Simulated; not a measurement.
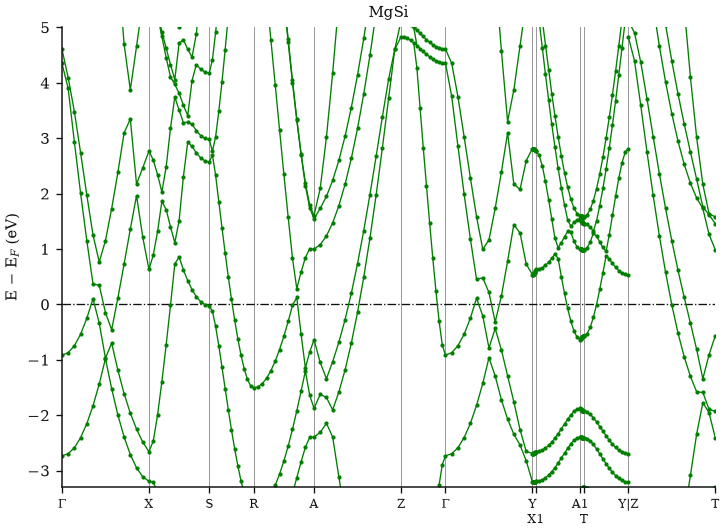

Describe the figure.

Band structure of MgSi, space group Cmmm, 2 atoms in the primitive cell (a = 2.91 Å, b = 2.91 Å, c = 4.10 Å, α = 90.00°, β = 90.00°, γ = 92.29°). Computed with an electronic-structure code: PBEsol, built-in PAW, no spin polarisation, no spin-orbit coupling, 8×8×6 k mesh, 420 eV cutoff, Fermi-Dirac smearing of 0.05 eV. Energies are counted from the Fermi level.

A metal: bands cross the Fermi level along this path. At Γ the nearest levels lie 0.91 eV below and 4.35 eV above the Fermi level.

The PAW data sets were made with another functional. The cell is under a strain of −4 % (shear). The cell comes from a database of computed structures, and whether it is the stable form of this composition wasn't checked. Bands are joined in order of energy, so crossings between the computed points show as kinks or gaps. In reduced coordinates of the cell that was run, X is (0.481, 0.481, 0), S is (0, 0.5, 0), R is (0, 0.5, 0.5), A is (0.481, 0.481, 0.5), Z is (0, 0, 0.5), Y is (−0.5, 0.5, 0), X1 is (−0.481, 0.519, 0), A1 is (−0.481, 0.519, 0.5) and T is (−0.5, 0.5, 0.5).

Time and hardware: the PBEsol band structure behind this (2 atoms in its input) needed 2.1 s (wall time) on 2 threads of Intel Xeon Platinum 8375C (Ice Lake), with a peak memory of 0.36 GiB. The host was shared, and the program was a development build.
